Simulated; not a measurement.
AlCu3: single-point calculation

System: AlCu3 (4 atoms in the cell).
Method: DFT r2SCAN, scalar-relativistic, plane waves, PAW, no spin polarisation.

The structure derives from a Materials Project entry. Figures and captions count atoms from 1; the log counts them from 0 in places.

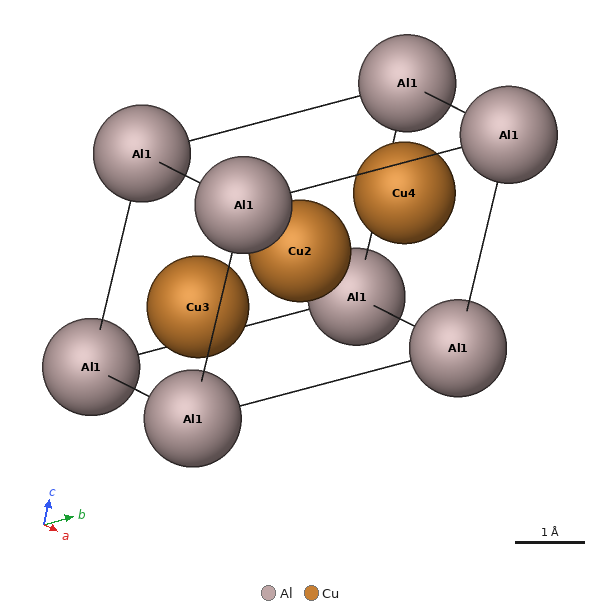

The structure as given in the input (spheres-only view of the cell of the calculation, seen slightly off an axis; atoms are numbered from 1 in the order of the input).

The input
```yaml
crystal:
  lattice:
    - [0.0, 2.888010988, 2.888010988]
    - [2.888010988, 0.0, 2.888010988]
    - [2.888010988, 2.888010988, 0.0]
  atoms:
    - { symbol: Al, position: [0.0, 0.0, 0.0] }
    - { symbol: Cu, position: [0.5, 0.5, 0.5] }
    - { symbol: Cu, position: [0.2488096312, 0.2580039801, 0.2568656097] }
    - { symbol: Cu, position: [0.75, 0.75, 0.75] }
basis:
  ecutwfc: 500
  fft_grid_basis: typed
kpoints:
  mp_grid: { grid: [10, 10, 10] }
hamiltonian:
  xc: r2scan
  pseudopotentials: { kind: paw }
scf:
  occupations: { method: gaussian, width: 0.05 }
output:
  forces: true
  stress: true
  eigenvalues: true
  bader: true
  write_density: true
  volumetric_format: npy
```

Launched with:
```bash
dft run input.yaml --threads 2 --pin off --max-ram 4096MiB --backend cpu --events-out ev --progress --plain --runs-dir out
```

What the program printed
```
Engine: dft, x86_64-unknown-linux-gnu
Pseudopotentials: kind: paw
Pseudopotential: Al, paw, valence charge 3, recommended cutoff 500 eV (meta_gga), Al.paw
Pseudopotential: Cu, paw, valence charge 19, recommended cutoff 500 eV (meta_gga), Cu.paw
Functional definition: r2SCAN
  parameter k0 = 0.174
  parameter k1 = 0.065
  parameter a1 = 4.9479
  exchange = r2scan_x(k0 = k0, k1 = k1, a1 = a1)
  correlation = r2scan_c
Crystal: 4 atoms, lattice volume = 48.176 Å³
Basis set: ecut = 500 eV, 1243 PW (Γ), exchange–correlation on 120×120×120 points (64 copies of the dense FFT grid, shifted against one another)
Bands: 36, of which v1, the nominal top of the filled ones, is band 30 counted from 1 (29 counted from 0)
Symmetry: 1 space group operations
Space group: P1 (ITA 1), of the structure as read, at distance tolerance 3.6e-5 Å
k-points: 504 of 1000 (time reversal used)
Non-local potential: Al, projectors of the file, l = 0: 2, l = 1: 2, l = 2: 1
Non-local potential: Cu, projectors of the file, l = 0: 3, l = 1: 2, l = 2: 3, l = 3: 1
PAW form: soft (Blöchl's): semilocal exchange-correlation on the pseudo side does not see the compensation charge
PAW frozen core: Al, regenerated for the run's functional (the file was generated under x = pbe(κ = 0.804, μ = 0.2195149727645171), c = pbe(β = 0.06672455060314922))
PAW frozen core: Cu, regenerated for the run's functional (the file was generated under x = pbe(κ = 0.804, μ = 0.2195149727645171), c = pbe(β = 0.06672455060314922))
PAW one-centre angular grid: Al, 302 points (default); XC on 160 Gauss nodes
PAW one-centre angular grid: Cu, 590 points (default); XC on 160 Gauss nodes
Initial density: superposition of atomic densities (neutral atoms: chi_scale 0, normalization atom), corrected by the library's trained network
Initial wavefunctions: pseudopotential atomic-orbital guess
Functional: x = r2scan, c = r2scan; τ floored in thin density (d = 2e-4 eV/Å³)
SCF iter   1: F=—  HF=-20434.907782 eV  |F-HF|=—  |Δ(HF+E_count)|=         —  Δρ=3.79e-2  dr2=4.20e-1  dr2_τ=7.62e-3  ethr=1.77e-3  ⟨swp⟩=5.1  Hψ=62025  notcnv=0  defer=117
preconditioner: auto → none  [insulator: Δε(μ)=0.140 eV  Ē_g=9.583 eV  σ=0.050 eV  W_gap=0.63  n_scr=14 (ndim 8)  ℏωp=32.1 eV  f_vac=0.000  D(μ)=1.53/eV (n_scr^D=14)  ε∞_Penn≈12.2]
SCF iter   2: F=—  HF=-20435.009096 eV  |F-HF|=—  |Δ(HF+E_count)|=   1.01e-1  Δρ=4.74e-2  dr2=6.66e-1  dr2_τ=4.18e-3  ethr=7.00e-4  ⟨swp⟩=2.7  Hψ=35858  notcnv=0  defer=692
SCF iter   3: F=—  HF=-20434.848162 eV  |F-HF|=—  |Δ(HF+E_count)|=   1.61e-1  Δρ=6.96e-3  dr2=1.41e-2  dr2_τ=2.61e-4  ethr=7.00e-4  ⟨swp⟩=2.0  Hψ=30527  notcnv=0  defer=688
SCF iter   4: F=—  HF=-20434.851751 eV  |F-HF|=—  |Δ(HF+E_count)|=   3.59e-3  Δρ=1.27e-2  dr2=5.48e-2  dr2_τ=1.74e-4  ethr=2.34e-5  ⟨swp⟩=2.0  Hψ=35641  notcnv=0  defer=226
automatic band count: iteration 4 solves 35 bands in place of 36: the levels show a gap, and the empty bands left out lie too high to hold charge; the band table lists the bands solved (type scf.n_extra_bands for more)
SCF iter   5: F=—  HF=-20434.843064 eV  |F-HF|=—  |Δ(HF+E_count)|=   8.69e-3  Δρ=1.14e-3  dr2=6.34e-4  dr2_τ=4.46e-6  ethr=2.34e-5  ⟨swp⟩=2.0  Hψ=28662  notcnv=0  defer=226
SCF iter   6: F=—  HF=-20434.842954 eV  |F-HF|=—  |Δ(HF+E_count)|=   1.10e-4  Δρ=1.62e-4  dr2=8.86e-6  dr2_τ=2.89e-7  ethr=1.06e-6  ⟨swp⟩=1.5  Hψ=22670  notcnv=0  defer=226
SCF iter   7: F=—  HF=-20434.842959 eV  |F-HF|=—  |Δ(HF+E_count)|=   4.69e-6  Δρ=6.08e-5  dr2=1.24e-6  dr2_τ=1.27e-8  ethr=1.48e-8  ⟨swp⟩=2.0  Hψ=26372  notcnv=0  defer=226
SCF iter   8: F=—  HF=-20434.842960 eV  |F-HF|=—  |Δ(HF+E_count)|=   1.61e-6  Δρ=1.67e-4  dr2=9.72e-6  dr2_τ=3.14e-8  ethr=2.07e-9  ⟨swp⟩=2.0  Hψ=32493  notcnv=0  defer=226  recentre
SCF iter   9: F=-20434.842959 eV  HF=-20434.842959 eV  |F-HF|=4.69e-9  |Δ(HF+E_count)|=   1.60e-6  Δρ=6.39e-6  dr2=1.46e-8  dr2_τ=1.88e-10  ethr=1.67e-10  ⟨swp⟩=4.5  Hψ=78591  notcnv=0
SCF 1 converged in 9 iterations: F = -20434.842959 eV  dr2 = 1.46e-8
  greatest PAW one-centre occupation: 1.000 electrons in one spin orbital (limit 2), on the Cu atom at site 1 (counted from 0), in its partial waves of l = 0
SCF converged after 9 iterations
Free energy (F): -20434.842959 eV
Harris-Foulkes:  -20434.842959 eV  (|F-HF|=4.69e-9)
Internal energy: -20434.841126 eV  (E = F + TS)
E sigma→0 (E₀):  -20434.842043 eV
Entropy (-TS):   -0.001833 eV (-0.458 meV/atom)
Fermi energy:    15.309209 eV
--- Per-component energies (eV) ---
  E_band       = -1233.697316
  E_kinetic    = 924.432540
  E_local      = -13919.789207  (includes V_loc(G=0)·N_el)
  E_nonlocal   = 1192.350770
  E_hartree    = 6210.634184
  E_xc         = -290.112977
  E_vxc        = -408.859962  (∫ρ·V_xc dr)
  E_paw        = -5504.866132  (= ΣΔE_a)
  E_vpaw       = -1471.930492  (= ΣTr[D̂ρ^β])
  E_aug_tail   = 0.000429  (compensation charges beyond the density's cutoff)
  E_vtau       = 28.829872  (kinetic-family band-sum trace: ∫τ·v_τ [+ j·A + Jᵃ·Aᵃ] dr)
  E_ewald      = -9046.527301
  E_core_change = -0.963432  (= ΣΔE_core)
  E_smearing   = -0.001833  (= −TS)
  E_closure    = 0.000000  (closes the sum)
  Σ components = -20434.842959   (vs F -20434.842959, Δ=0.00e0)
--- Forces (eV/Å), atoms counted from 1 ---
  atom   1  Al     0.14446337     0.04712388     0.06011305
  atom   2  Cu     0.12900241     0.05817794     0.06610644
  atom   3  Cu    -0.27442871    -0.10573192    -0.12665772
  atom   4  Cu     0.00095860     0.00042883     0.00043651
  max |Σ_I F_I| component: 4.32e-6 eV/Å
--- Stress (GPa, compression-positive) ---
        0.557058       0.038827       0.052022
        0.038827       0.588087      -0.006630
        0.052022      -0.006630       0.585703
  P = ⅓ Tr σ = 0.5769 GPa (5.769 kbar)
--- Band table (eV; the first three rows and the last of 504) ---
  k-point 0: bands = ["-101.8312", "-101.8282", "-101.5001", "-57.6580", "-57.6536", "-57.6495", "-57.6447", "-57.6438", "-57.6387", "-57.3223", "-57.3174", "-57.3150", "4.1074", "10.3591", "10.3594", "10.4447", "10.4525", "10.4676", "11.3575", "11.3584", "11.3621", "12.3675", "12.3907", "12.4017", "12.5583", "12.5583", "12.6800", "12.6821", "19.0963", "19.1203", "19.1388", "19.5653", "19.5728", "19.6197", "21.1190"]
  k-point 1: bands = ["-101.8312", "-101.8282", "-101.5001", "-57.6580", "-57.6536", "-57.6495", "-57.6447", "-57.6438", "-57.6388", "-57.3222", "-57.3174", "-57.3150", "4.2531", "10.3225", "10.3235", "10.3916", "10.5484", "10.5661", "11.3455", "11.3494", "11.3583", "12.2764", "12.2953", "12.3163", "12.5991", "12.6072", "12.6713", "12.6729", "17.3603", "18.5922", "18.6261", "19.9722", "20.1893", "20.2250", "21.6860"]
  k-point 2: bands = ["-101.8310", "-101.8283", "-101.5002", "-57.6579", "-57.6532", "-57.6493", "-57.6452", "-57.6440", "-57.6391", "-57.3221", "-57.3173", "-57.3150", "4.6856", "10.2033", "10.3194", "10.3241", "10.7190", "10.7416", "11.2768", "11.3161", "11.3191", "12.0566", "12.1190", "12.1563", "12.6089", "12.6347", "12.6819", "12.6877", "15.4839", "18.1122", "18.1406", "19.7458", "20.2053", "20.2194", "21.7003"]
  k-point 503: bands = ["-101.8305", "-101.8287", "-101.5003", "-57.6569", "-57.6525", "-57.6477", "-57.6466", "-57.6459", "-57.6397", "-57.3235", "-57.3165", "-57.3142", "7.2161", "7.7802", "10.4706", "10.4752", "10.9634", "11.0322", "11.0403", "11.2881", "11.2933", "11.7136", "11.7382", "11.8278", "12.5733", "12.5860", "12.7507", "12.7643", "13.0649", "17.9415", "18.0150", "18.2676", "18.3308", "19.2846", "21.2130"]
--- Bader charges: 4 sites ---
  site symbol  charge [e]  shift [e]
     0     Al      1.6428     0.0016
     1     Cu     -0.1536     0.0002
     2     Cu     -0.7459     0.0009
     3     Cu     -0.7433     0.0009
  estimated error of the sums over rays = 9.5e-4 e
```

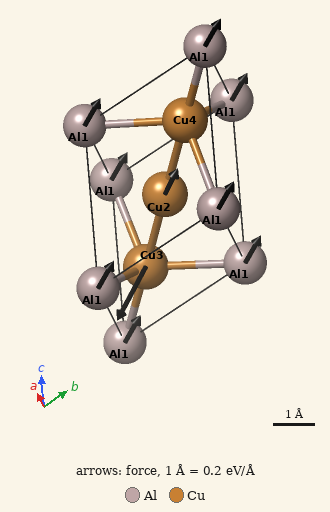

Forces on the atoms as black arrows (ball-and-stick view of the cell of the calculation, seen at an oblique angle; atoms are numbered from 1 in the order of the input); the smallest are left out. The largest act on Cu3 (0.32 eV/Å); Al1 (0.16 eV/Å); Cu2 (0.16 eV/Å). The geometry is not a stationary point of this energy.

Key numbers

```json
{"quantity": "outcome", "value": "converged"}
{"quantity": "space group (tolerance 0.01 Å)", "value": "Cm (8)"}
{"quantity": "electrons treated", "value": "60"}
{"quantity": "free energy", "value": "−20434.8430 eV"}
{"quantity": "Fermi energy", "value": "15.309 eV"}
{"quantity": "gap on the k-point mesh", "value": "none (metallic)"}
{"quantity": "pressure", "value": "0.58 GPa"}
{"quantity": "largest force (length of the vector)", "value": "0.320 eV/Å"}
{"quantity": "hardware", "value": "2 threads of Intel Xeon (Granite Rapids), 32 GiB of memory available, shared host"}
{"quantity": "wall time", "value": "68 s (CPU time 2.2 min)"}
{"quantity": "peak memory", "value": "1.1 GiB"}
```
